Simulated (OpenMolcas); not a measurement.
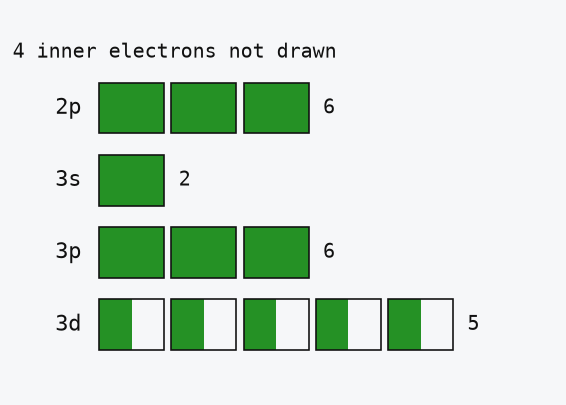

The outer shells of the leading configuration of the lowest level: a box for each of the 2l + 1 orbitals, shaded by the share of the shell that is filled, with the electron count at the right.

## Mn²⁺: multiconfigurational calculation (part 1 of 2)

Mn²⁺, among 6 point charges of −1.3 e at 1.73 Å, octahedron (Oh), whose field is part of the energies. Computed at this level: state-averaged CASSCF, active space 5 electrons in the shell 3d, basis ANO-RCC-VDZP, DKH2 scalar Hamiltonian, spin-orbit coupling by RASSI with atomic mean-field integrals (OpenMolcas).

Input:
```
&GATEWAY
Coord
1

Mn 0.0 0.0 0.0
Basis=ANO-RCC-VDZP
Group=XYZ
NoMove
AngMom=0.0 0.0 0.0
AMFI
XField
3 Angstrom 0
1.730000 0.000000 0.000000 -1.300000
0.000000 1.730000 0.000000 -1.300000
0.000000 0.000000 1.730000 -1.300000
&SEWARD
&RASSCF
FileOrb=start.orb
Symmetry=1
Spin=6
nActEl=5 0 0
Inactive=3 6
Ras2=5 0
CIRoot=1 1 1
SDav=1
CIMx=300
Iter=120 100
PrWF=0.3
OrbListing=Nothing
MaxOrb=0
>>> COPY $Project.JobIph JOB001
&RASSCF
FileOrb=start.orb
Symmetry=1
Spin=4
nActEl=5 0 0
Inactive=3 6
Ras2=5 0
CIRoot=24 24 1
SDav=24
CIMx=300
Iter=120 100
PrWF=0.3
OrbListing=Nothing
MaxOrb=0
>>> COPY $Project.JobIph JOB002
&RASSCF
FileOrb=start.orb
Symmetry=1
Spin=2
nActEl=5 0 0
Inactive=3 6
Ras2=5 0
CIRoot=75 75 1
SDav=75
CIMx=300
Iter=120 100
PrWF=0.3
OrbListing=Nothing
MaxOrb=0
>>> COPY $Project.JobIph JOB003
&RASSI
NrOfJobIphs=3 1 24 75
1
1 2 3 4 5 6 7 8 9 10 11 12 13 14 15 16 17 18 19 20 21 22 23 24
1 2 3 4 5 6 7 8 9 10 11 12 13 14 15 16 17 18 19 20 21 22 23 24 25 26 27
28 29 30 31 32 33 34 35 36 37 38 39 40 41 42 43 44 45 46 47 48 49 50 51
52 53 54 55 56 57 58 59 60 61 62 63 64 65 66 67 68 69 70 71 72 73 74 75
IphNames
JOB001
JOB002
JOB003
EJob
SpinOrbit
DIPRint=1.0
SOCoupling=1000.0
Subsets=2
Property=9
'ANGMOM' 1 'ANGMOM' 2 'ANGMOM' 3 'MLTPL  1' 1 'MLTPL  1' 2 'MLTPL  1' 3
'AMFI' 1 'AMFI' 2 'AMFI' 3
SOProperty=3
'ANGMOM' 1 'ANGMOM' 2 'ANGMOM' 3
```

The file start.orb holds starting orbitals from an earlier step. A driver script formed the levels outside the program, from RASSI's spin-orbit matrix and the active-space energies, averaged over the components of each term or state.

Hardware: 1 CPU thread, shared host.

Launched with:
```bash
OMP_NUM_THREADS=1 MOLCAS_MEM=1689 MOLCAS_PROJECT=a pymolcas a.inp > a.log  # once for each step of the input, in one work folder
```

The program's output (extracts):
```
--- SEWARD ---
Basis set label: MN.ANO-RCC...5S4P2D1F.

      Electronic valence basis set:
      ------------------
      Associated Effective Charge  25.000000 au
      Associated Actual Charge     25.000000 au
      Nuclear Model: Point charge

      Shell  nPrim  nBasis  Cartesian Spherical Contaminant
         s      21       5        X
         p      15       4        X
         d      10       2                 X
         f       6       1                 X
                  Relativistic Douglas-Kroll-Hess integrals:
                    - DKH order of Hamiltonian: 2
                    - DKH order of Properties : 0
                  Atomic mean-field integrals
--- RASSCF ---
Wave function specifications:
      -----------------------------

      Number of closed shell electrons          18
      Number of electrons in active shells       5
      Max number of holes in RAS1 space          0
      Max nr of electrons in RAS3 space          0
      Number of inactive orbitals                9
      Number of active orbitals                  5
      Number of secondary orbitals              20
      Spin quantum number                      2.5
      State symmetry                             1
Orbital specifications:
      -----------------------

      Symmetry species                           1   2
                                                ag  au
      Frozen orbitals                            0   0
      Inactive orbitals                          3   6
      Active orbitals                            5   0
      RAS1 orbitals                              0   0
      RAS2 orbitals                              5   0
      RAS3 orbitals                              0   0
      Secondary orbitals                         7  13
      Deleted orbitals                           0   0
      Number of basis functions                 15  19
      Number of CSFs                             1
      Number of root(s) required                 1
      Iter CI   SX   CI       RASSCF       Energy    max ROT     max BLB   max BLB  Level Ln srch  Step   QN
          iter iter root      energy       change     param      element    value   shift minimum  type update
 Nr of preliminary CI iterations:   1
      Total energies have been shifted. Add                -1000.00 au
        1   1    5    1  -161.36885682    0.00E+00  -6.95E-02    6  13 1  1.19E-01*  0.46   0.00    SX    NO
        2   1    6    1  -161.38696909   -1.81E-02* -2.05E-02    4  10 2  7.85E-02*  0.55   0.00    SX    NO
        3   1    5    1  -161.39010694   -3.14E-03* -1.16E-02    6  12 2 -2.06E-02*  0.51   0.00    SX    NO
        4   1    5    1  -161.39062449   -5.18E-04*  3.95E-03    6  12 2  1.12E-02*  0.53   0.00    SX    NO
        5   1    5    1  -161.39071750   -9.30E-05* -1.62E-03    6  12 2 -4.06E-03*  0.52   0.82    QN   YES
        6   1    4    1  -161.39073578   -1.83E-05* -8.08E-04    6  13 1  9.48E-04*  0.52   1.32    QN   YES
        7   1    4    1  -161.39073780   -2.02E-06* -8.31E-05    5  12 1 -1.10E-04*  0.52   1.08    QN   YES
        8   1    3    1  -161.39073784   -3.23E-08* -1.30E-05    4  11 1 -1.76E-05   0.52   1.12    QN   YES
        9   1    3    1  -161.39073784   -1.03E-09  -2.38E-06    6  12 2 -5.96E-06   0.52   1.16    QN   YES
      Convergence after  9 iterations
       10   1    3    1  -161.39073784   -4.91E-11  -2.38E-06    6  12 2 -1.04E-06   0.52   1.16    QN   YES
      Natural orbitals and occupation numbers for root  1
      sym 1:   1.000000   1.000000   1.000000   1.000000   1.000000
::    RASSCF root number  1 Total energy:  -1161.39073784
--- RASSCF ---
Wave function specifications:
      -----------------------------

      Number of closed shell electrons          18
      Number of electrons in active shells       5
      Max number of holes in RAS1 space          0
      Max nr of electrons in RAS3 space          0
      Number of inactive orbitals                9
      Number of active orbitals                  5
      Number of secondary orbitals              20
      Spin quantum number                      1.5
      State symmetry                             1
Orbital specifications:
      -----------------------

      Symmetry species                           1   2
                                                ag  au
      Frozen orbitals                            0   0
      Inactive orbitals                          3   6
      Active orbitals                            5   0
      RAS1 orbitals                              0   0
      RAS2 orbitals                              5   0
      RAS3 orbitals                              0   0
      Secondary orbitals                         7  13
      Deleted orbitals                           0   0
      Number of basis functions                 15  19
      Number of CSFs                            24
      Number of root(s) required                24
      Iter CI   SX   CI       RASSCF       Energy    max ROT     max BLB   max BLB  Level Ln srch  Step   QN
          iter iter root      energy       change     param      element    value   shift minimum  type update
 Nr of preliminary CI iterations:   1
      Total energies have been shifted. Add                -1000.00 au
        1   1    3    0  -161.20757172    0.00E+00  -1.46E-02    6  13 1 -2.46E-02*  0.51   0.00    SX    NO
        2   1    5    0  -161.20897743   -1.41E-03* -2.17E-03    6  10 2 -2.31E-02*  0.49   0.00    SX    NO
        3   1    5    0  -161.20915698   -1.80E-04* -2.13E-03    6  13 1 -3.54E-03*  0.50   0.00    SX    NO
        4   1    5    0  -161.20918385   -2.69E-05*  5.59E-04    6  10 2 -3.43E-03*  0.49   0.00    SX    NO
        5   1    4    0  -161.20918823   -4.38E-06* -2.52E-04    6  10 2  9.00E-04*  0.50   0.73    QN   YES
        6   1    4    0  -161.20918915   -9.22E-07*  3.53E-05    6   7 2  8.17E-05   0.49   1.06    QN   YES
        7   1    3    0  -161.20918917   -1.85E-08* -7.16E-06    6  10 2 -3.01E-05   0.49   1.25    QN   YES
        8   1    3    0  -161.20918917   -1.01E-09   5.51E-07    6   7 2  1.23E-06   0.49   1.02    QN   YES
      Convergence after  8 iterations
        9   1    3    0  -161.20918917   -3.41E-12   5.51E-07    8  15 1  3.31E-07   0.49   1.02    QN   YES
      Natural orbitals and occupation numbers for root  1
      sym 1:   0.996617   1.000517   0.096460   1.903507   1.002899
      Natural orbitals and occupation numbers for root  2
      sym 1:   0.994208   1.902695   0.097219   1.001364   1.004515
      Natural orbitals and occupation numbers for root  3
      sym 1:   1.902839   1.001192   1.004300   0.994585   0.097084
::    RASSCF root number  1 Total energy:  -1161.27008389
::    RASSCF root number  2 Total energy:  -1161.27008389
::    RASSCF root number  3 Total energy:  -1161.27008389
::    RASSCF root number  4 Total energy:  -1161.25392237
::    RASSCF root number  5 Total energy:  -1161.25392237
::    RASSCF root number  6 Total energy:  -1161.25392237
::    RASSCF root number  7 Total energy:  -1161.24797361
::    RASSCF root number  8 Total energy:  -1161.24797361
::    RASSCF root number  9 Total energy:  -1161.24684283
::    RASSCF root number 10 Total energy:  -1161.22212091
::    RASSCF root number 11 Total energy:  -1161.22212091
::    RASSCF root number 12 Total energy:  -1161.22212091
::    RASSCF root number 13 Total energy:  -1161.21105498
::    RASSCF root number 14 Total energy:  -1161.21105498
::    RASSCF root number 15 Total energy:  -1161.20481924
::    RASSCF root number 16 Total energy:  -1161.20481924
::    RASSCF root number 17 Total energy:  -1161.20481924
::    RASSCF root number 18 Total energy:  -1161.15189968
::    RASSCF root number 19 Total energy:  -1161.15189968
::    RASSCF root number 20 Total energy:  -1161.15189968
::    RASSCF root number 21 Total energy:  -1161.14257328
::    RASSCF root number 22 Total energy:  -1161.13484287
::    RASSCF root number 23 Total energy:  -1161.13484287
::    RASSCF root number 24 Total energy:  -1161.13484287
--- RASSCF ---
Wave function specifications:
      -----------------------------

      Number of closed shell electrons          18
      Number of electrons in active shells       5
      Max number of holes in RAS1 space          0
      Max nr of electrons in RAS3 space          0
      Number of inactive orbitals                9
      Number of active orbitals                  5
      Number of secondary orbitals              20
      Spin quantum number                      0.5
      State symmetry                             1
Orbital specifications:
      -----------------------

      Symmetry species                           1   2
                                                ag  au
      Frozen orbitals                            0   0
      Inactive orbitals                          3   6
      Active orbitals                            5   0
      RAS1 orbitals                              0   0
      RAS2 orbitals                              5   0
      RAS3 orbitals                              0   0
      Secondary orbitals                         7  13
      Deleted orbitals                           0   0
      Number of basis functions                 15  19
      Number of CSFs                            75
      Number of root(s) required                75
      Iter CI   SX   CI       RASSCF       Energy    max ROT     max BLB   max BLB  Level Ln srch  Step   QN
          iter iter root      energy       change     param      element    value   shift minimum  type update
 Nr of preliminary CI iterations:   1
      Total energies have been shifted. Add                -1000.00 au
        1   1    4    0  -161.10122132    0.00E+00  -8.45E-03    6  13 1 -1.43E-02*  0.49   0.00    SX    NO
        2   1    5    0  -161.10171078   -4.89E-04* -1.57E-03    6  10 2 -1.40E-02*  0.47   0.00    SX    NO
        3   1    5    0  -161.10177606   -6.53E-05* -1.36E-03    6  10 2  2.37E-03*  0.48   0.00    SX    NO
        4   1    5    0  -161.10178659   -1.05E-05*  4.25E-04    6  10 2 -2.22E-03*  0.48   0.00    SX    NO
        5   1    4    0  -161.10178849   -1.89E-06* -1.72E-04    6  10 2  6.76E-04*  0.48   0.71    QN   YES
        6   1    4    0  -161.10178894   -4.52E-07* -2.03E-05    6   7 2  4.81E-05   0.48   1.04    QN   YES
        7   1    3    0  -161.10178894   -5.81E-09  -5.25E-06    6  10 2 -1.81E-05   0.48   1.30    QN   YES
      Convergence after  7 iterations
        8   1    3    0  -161.10178894   -3.97E-10  -5.25E-06    6   7 2  5.07E-07   0.48   1.30    QN   YES
      Natural orbitals and occupation numbers for root  1
      sym 1:   0.191316   1.068589   0.082220   1.826711   1.831164
      Natural orbitals and occupation numbers for root  2
      sym 1:   0.095479   1.857848   0.150368   1.868324   1.027982
      Natural orbitals and occupation numbers for root  3
      sym 1:   0.093770   1.846173   0.159265   1.039346   1.861446
::    RASSCF root number  1 Total energy:  -1161.22260523
::    RASSCF root number  2 Total energy:  -1161.22260523
::    RASSCF root number  3 Total energy:  -1161.22260523
::    RASSCF root number  4 Total energy:  -1161.20733904
::    RASSCF root number  5 Total energy:  -1161.20375183
::    RASSCF root number  6 Total energy:  -1161.20375183
::    RASSCF root number  7 Total energy:  -1161.20375183
::    RASSCF root number  8 Total energy:  -1161.20082282
::    RASSCF root number  9 Total energy:  -1161.20082282
::    RASSCF root number 10 Total energy:  -1161.20082282
::    RASSCF root number 11 Total energy:  -1161.19514984
::    RASSCF root number 12 Total energy:  -1161.19514984
::    RASSCF root number 13 Total energy:  -1161.18666417
::    RASSCF root number 14 Total energy:  -1161.17535585
::    RASSCF root number 15 Total energy:  -1161.17535585
::    RASSCF root number 16 Total energy:  -1161.17535585
::    RASSCF root number 17 Total energy:  -1161.17396351
::    RASSCF root number 18 Total energy:  -1161.17396351
::    RASSCF root number 19 Total energy:  -1161.16581720
::    RASSCF root number 20 Total energy:  -1161.16581720
::    RASSCF root number 21 Total energy:  -1161.16581720
::    RASSCF root number 22 Total energy:  -1161.15173748
::    RASSCF root number 23 Total energy:  -1161.15173748
::    RASSCF root number 24 Total energy:  -1161.15173748
::    RASSCF root number 25 Total energy:  -1161.14422376
::    RASSCF root number 26 Total energy:  -1161.14422376
::    RASSCF root number 27 Total energy:  -1161.14422376
::    RASSCF root number 28 Total energy:  -1161.14254606
::    RASSCF root number 29 Total energy:  -1161.13999106
::    RASSCF root number 30 Total energy:  -1161.13999106
```

(Continued in part 2.) Outcome of the run: converged.

Cost: the OpenMolcas run behind this took 23 s of wall time on one thread (processor not recorded).
